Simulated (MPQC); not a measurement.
# H2CO (formaldehyde) at 3 levels

Aim: a comparison of 3 runs (HF/def2-SVP, HF/6-31+G*, B3LYP/6-31G*) of H2CO (formaldehyde). 

The calculation is run with MPQC 2.3.1.

**What is known from experiment.**

Formaldehyde is a planar molecule in its electronic ground state, X̃ ¹A₁. The ground-state rotational constants from earlier work, based on microwave frequencies and combination differences, are A″ = 281970.572 ± 0.024 MHz, B″ = 38836.0455 ± 0.0013 MHz and C″ = 34002.2034 ± 0.0012 MHz, as quoted in [1]. A fit to the Doppler-limited ultraviolet 2₀¹4₀³ band of the vapour at 293 K and 50 Pa gives 281970.85 ± 0.27, 38836.53 ± 0.27 and 34002.67 ± 0.16 MHz [1]. The two sets differ by less than 0.5 MHz, though for C″ this is about three times the fit uncertainty; the earlier set is the more precise. All these constants include zero-point motion. Those of the equilibrium structure are higher, by roughly 1 % for A and less for B and C.

The near-ultraviolet absorption leads to the Ã ¹A₂ state, which is pyramidal at equilibrium. Laser absorption at 293 K places the origin of the 2₀¹4₀³ band at 30340.08 cm⁻¹ and that of the 2₀²4₀¹ band at 919120592 ± 48 MHz, where the uncertainty is that of the fit only and the absolute accuracy is about 600 MHz [1]. Both upper levels carry quanta of C=O stretching and out-of-plane bending, so neither origin is a vertical or a 0–0 excitation energy. The upper-state constants A′, B′ and C′ are 246402.8 ± 4.0, 33158.0 ± 1.9 and 30268.8 ± 2.3 MHz for the level 2¹4³, and 259111.6 ± 4.3, 32952.3 ± 3.3 and 29764.4 ± 3.9 MHz for 2²4¹ [1]. Data at the high-wavenumber end were excluded from the 2₀¹4₀³ fit because line positions there were strongly perturbed [1].

Dual-comb spectroscopy of the vapour, at a resolution of 50 GHz, identified individual rovibronic transitions at 873.8, 874.6 and 875.4 THz (each ± 0.1 THz) in the 4₀³ band, and at 884.5 ± 0.2, 885.3 ± 0.2 and 886.2 ± 0.1 THz in the 2₀¹4₀¹ band [2]. These are not band maxima.

Photoionization of the gas, made by pyrolysis of paraformaldehyde, gives an appearance energy of 10.88 ± 0.04 eV for H₂CO⁺, from a linear extrapolation at threshold [3]. The source finds it in excellent agreement with the literature ionization energy [3].

The vibrational frequencies come from molecules in cold solids. In an argon matrix at 11 K, formaldehyde from irradiated methanol ice has its C=O stretch at 1742.1 cm⁻¹ and its CH₂ scissoring mode at 1499.1 cm⁻¹ [5]. Formaldehyde ice at 15 K absorbs near 1727 cm⁻¹ and at 1499 and 1253 cm⁻¹ [4]; the last band is probably the CH₂ rock. Formaldehyde formed from OCS and hydrogen atoms on amorphous water ice at 10 K has bands at 1720 and 1500 cm⁻¹ [6]. The C=O stretch is thus 15 to 22 cm⁻¹ lower in the ices than in argon, presumably through stronger intermolecular interactions, while the scissoring mode hardly moves. For the C=O stretch, the argon value is the closest of these to the free molecule. Harmonic frequencies for both modes lie higher than the observed fundamentals, by roughly 30 cm⁻¹, because of anharmonicity.

Sources

[1] "Spectroscopy of formaldehyde in the 30140-30790cm^-1 range" (2008, arXiv:0804.0207)
[2] "Broadband near-ultraviolet dual comb spectroscopy" (2023, arXiv:2312.07038)
[3] "Experimental Characterization of the Isomer-Selective Generation of the Astrochemically Relevant Hydroxymethylene Radical Cation (HCOH•+/DCOH•+)" (2024, doi:10.1021/acs.jpclett.4c02374)
[4] "H-atom addition and abstraction reactions in mixed CO, H2CO and CH3OH ices: an extended view on complex organic molecule formation" (2016, arXiv:1606.01049)
[5] "VIZSLA -- Versatile Ice Zigzag Sublimation Setup for Laboratory Astrochemistry" (2021, arXiv:2107.00445)
[6] "Successive H-atom addition to solid OCS on compact amorphous solid water" (2021, arXiv:2109.02296)

This is context; the session makes no direct comparison.

### Step 1. The structure to begin with

The species is H2CO (4 atoms), meant as a singlet with charge 0. As SMILES, `C=O`. The coordinates come from a PBE0-D4/def2-TZVP relaxation.

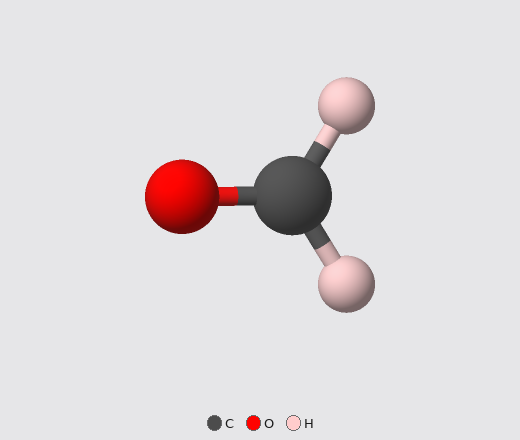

The structure, seen from a chosen angle (carbon dark grey, oxygen red, hydrogen pink).

### Step 2. Energy and gradient at HF/def2-SVP (run 1)

Contents of input.in:

```
% CH2O
molecule<Molecule>: (
   symmetry = c1
   unit = bohr
   { atoms geometry } = {
      C  [ -0.00529123 -0.00415740 -0.00623610 ]
      O  [ 1.30769048 1.02876690 1.51423754 ]
      H  [ -1.02952279 1.05767971 -1.49382850 ]
      H  [ -0.27268748 -2.08228922 -0.01417295 ]
   }
)
basis<GaussianBasisSet>: (
   name = "def2-SVP"
   molecule = $:molecule
   basisdir = "."
   puream = yes
)
mpqc: (
   checkpoint = no
   savestate = no
   restart = no
   do_energy = yes
   do_gradient = yes
   optimize = no
   mole<CLHF>: (
      molecule = $:molecule
      basis = $:basis
      total_charge = 0
      memory = 1000000000
      print_evals = yes
      print_npa = yes
      maxiter = 120
      value_accuracy = 1e-08
      guess_wavefunction<CLHF>: (
         molecule = $:molecule
         total_charge = 0
         memory = 1000000000
         value_accuracy = 1e-3
         basis<GaussianBasisSet>: (
            name = "STO-3G"
            molecule = $:molecule
         )
      )
   )
)
```

The basis set def2-SVP is read from a file made from the Basis Set Exchange's data (not shown).

The run is started by

```bash
$ mpqc input.in > input.out
```

The program printed:

```text
MPQC: Massively Parallel Quantum Chemistry
[...]
      CLSCF::init: total charge = 0
[...]
      nbasis = 12
[...]
      iter     1 energy = -112.0142883713 delta = 5.40535e-01
[...]
  LUMO is     9   A =   0.134416
  total scf energy = -113.7791458026
[...]
Value of the MolecularEnergy: -113.7791458026
  Gradient of the MolecularEnergy:
      1   -0.0163068157
      2   -0.0127725948
      3   -0.0189064635
      4    0.0197312912
      5    0.0155172236
      6    0.0228546474
      7   -0.0027825591
      8    0.0031016547
      9   -0.0040720259
     10   -0.0006419164
     11   -0.0058462834
     12    0.0001238420
[...]
      symmetry = c1
[...]
```

It took 0.48 s on 1 thread of Arm Neoverse V2, shared host.

### Step 3. Energy and forces at HF/6-31+G(d) (spherical functions) (run 2)

Contents of run.in:

```
molecule<Molecule>: (
  symmetry = c1
  unit = angstrom
  { atoms geometry } = {
    C  [ -0.002800      -0.002200      -0.003300 ]
    O  [ 0.692000       0.544400       0.801300 ]
    H  [ -0.544800       0.559700      -0.790500 ]
    H  [ -0.144300      -1.101900      -0.007500 ]
  }
)
basis<GaussianBasisSet>: (
  name = "6-31+G*"
  molecule = $:molecule
  basisdir = "."
  puream = yes
)
mpqc: (
  checkpoint = no
  savestate = no
  restart = no
  do_energy = yes
  do_gradient = yes
  optimize = no
  mole<CLHF>: (
    molecule = $:molecule
    basis = $:basis
    total_charge = 0
    memory = 1000000000
    print_evals = yes
    print_npa = yes
    maxiter = 120
    value_accuracy = 1e-08
    guess_wavefunction<CLHF>: (
      molecule = $:molecule
      total_charge = 0
      memory = 1000000000
      value_accuracy = 1e-3
      basis<GaussianBasisSet>: (
        name = "STO-3G"
        molecule = $:molecule
      )
    )
  )
)
```

The basis set 6-31+G* is read from a file made from the Basis Set Exchange's data (not shown).

The run is started by

```bash
$ mpqc run.in > run.out
```

The program printed:

```text
MPQC: Massively Parallel Quantum Chemistry
[...]
      CLSCF::init: total charge = 0
[...]
      nbasis = 12
[...]
      iter     1 energy = -112.0142884374 delta = 5.40535e-01
[...]
  LUMO is     9   A =   0.074712
  total scf energy = -113.8700781404
[...]
Value of the MolecularEnergy: -113.8700781404
  Gradient of the MolecularEnergy:
      1   -0.0038896248
      2   -0.0030064058
      3   -0.0045269979
      4    0.0124023010
      5    0.0097516751
      6    0.0143673139
      7   -0.0064406824
      8    0.0057210230
      9   -0.0091957165
     10   -0.0020719937
     11   -0.0124662924
     12   -0.0006445996
[...]
      symmetry = c1
[...]
```

Wall time 0.76 s (1 thread of Arm Neoverse V2, shared host).

### Step 4. Energy and gradient at B3LYP/6-31G(d) (spherical functions) (run 3)

Contents of mol.in:

```
% CH2O
molecule<Molecule>: (
   symmetry = c1
   unit = angstrom
   { atoms geometry } = {
      C  [ -0.002800    -0.002200    -0.003300 ]
      O  [ 0.692000     0.544400     0.801300 ]
      H  [ -0.544800     0.559700    -0.790500 ]
      H  [ -0.144300    -1.101900    -0.007500 ]
   }
)
basis<GaussianBasisSet>: (
   name = "6-31G*"
   molecule = $:molecule
   basisdir = "."
   puream = yes
)
mpqc: (
   checkpoint = no
   savestate = no
   restart = no
   do_energy = yes
   do_gradient = yes
   optimize = no
   mole<CLKS>: (
      molecule = $:molecule
      basis = $:basis
      total_charge = 0
      memory = 1000000000
      print_evals = yes
      print_npa = yes
      maxiter = 120
      value_accuracy = 1e-08
      functional<StdDenFunctional>: ( name = "B3LYP" )
      integrator<RadialAngularIntegrator>: ( grid = xfine )
      guess_wavefunction<CLHF>: (
         molecule = $:molecule
         total_charge = 0
         memory = 1000000000
         value_accuracy = 1e-3
         basis<GaussianBasisSet>: (
            name = "3-21G"
            molecule = $:molecule
         )
      )
   )
)
```

The basis set 6-31G* is read from a file made from the Basis Set Exchange's data (not shown).

The run is started by

```bash
$ mpqc -o mol.out mol.in
```

The program printed:

```text
MPQC: Massively Parallel Quantum Chemistry
[...]
      CLSCF::init: total charge = 0
[...]
      nbasis = 22
[...]
      iter     1 energy = -111.9719447521 delta = 2.30225e-01
[...]
  Integrated electron density error = 0.000145734425
  iter     1 energy = -114.4438640267 delta = 1.69560e-01
  Integrated electron density error = 0.000020753811
  iter     2 energy = -114.4869391752 delta = 2.77718e-02
[...]
  Integrated electron density error = 0.000000033582
  iter     9 energy = -114.4979766447 delta = 1.30259e-06
  Integrated electron density error = 0.000000033583
  iter    10 energy = -114.4979766447 delta = 1.55489e-07
  Integrated electron density error = 0.000000033583
  iter    11 energy = -114.4979766447 delta = 4.20556e-08
[...]
  LUMO is     9   A =  -0.038366
  total scf energy = -114.4979766447
[...]
  Integrated electron density error = 0.000000032725
  Total Gradient:
[...]
Value of the MolecularEnergy: -114.4979766447
  Gradient of the MolecularEnergy:
      1    0.0092232498
      2    0.0073064537
      3    0.0106597456
      4   -0.0119564678
      5   -0.0094108569
      6   -0.0138395223
      7    0.0014995760
      8    0.0005308215
      9    0.0018449305
     10    0.0012336420
     11    0.0015735817
     12    0.0013348462
[...]
        symmetry = c1
[...]
```

Wall time 4.8 s (1 thread of Arm Neoverse V2, shared host).

### Step 5. The series

| run | level | starting guess | integration grid | energy (Eh) | HOMO energy (eV) | LUMO energy (eV) | HOMO–LUMO gap (eV) | wall time |
| --- | --- | --- | --- | --- | --- | --- | --- | --- |
| 1 | HF/def2-SVP | STO-3G | – | -113.779146 | -11.95 | 3.66 | 15.60 | 0.48 s |
| 2 | HF/6-31+G* (spherical functions) | STO-3G | – | -113.870078 | -12.04 | 2.03 | 14.07 | 0.76 s |
| 3 | B3LYP/6-31G* (spherical functions) | 3-21G | xfine | -114.497977 | -7.27 | -1.04 | 6.23 | 4.8 s |

### Step 6. Outcome

| quantity | value |
| --- | --- |
| run 3: total energy | -114.49798 Eh |
| run 3: HOMO energy | -7.27 eV |
| run 3: LUMO energy | -1.04 eV |
| run 3: HOMO–LUMO gap | 6.23 eV |
| run 3: largest force on an atom | 1.058 eV/Å |

**Reading.** The HOMO–LUMO gap runs from 6.23 eV (B3LYP/6-31G*) to 15.60 eV (HF/def2-SVP). The two ends differ in method and basis. All runs together took 6 s, the longest 4.8 s.
